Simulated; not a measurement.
# AlV₂C: projected density of states

AlV₂C (space group P6₃/mmc, No. 194), a = 2.888 Å and c = 13.105 Å. A PBEsol calculation by the program (a plane-wave cutoff of 420 eV and 12 × 12 × 4 k-points); the density of states was taken on 24 × 24 × 4 k-points. Zero is the Fermi level.

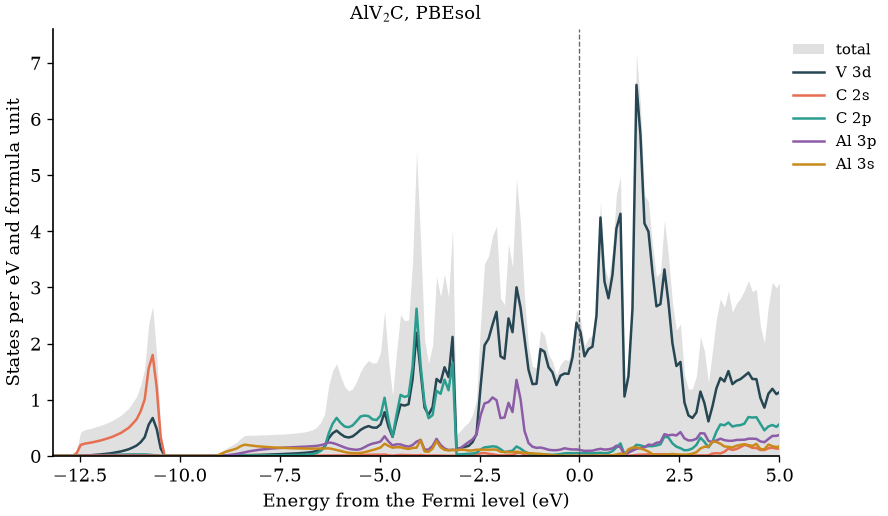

At the Fermi level lie 2.6 states per eV and formula unit, nearly all V 3d (90 %). From the Fermi level filled states run without a break down to −9.0 eV; the lowest 1 eV of this range is a mix of Al 3s (52 %), Al 3p (20 %) and V 4s (16 %). Between −9.0 and −0.1 eV lie 3.8 filled V 3d states per atom, on average at −2.5 eV.

The run says nothing on whether this crystal structure is the stable one.

The run (SCF, bands and DOS, PBEsol, spin-polarised, AlV2C, 8 atoms, k-mesh 12×12×4, cutoff 420 eV, dense mesh 24×24×4) took 60 s on 2 threads of Arm Neoverse V2, shared host.
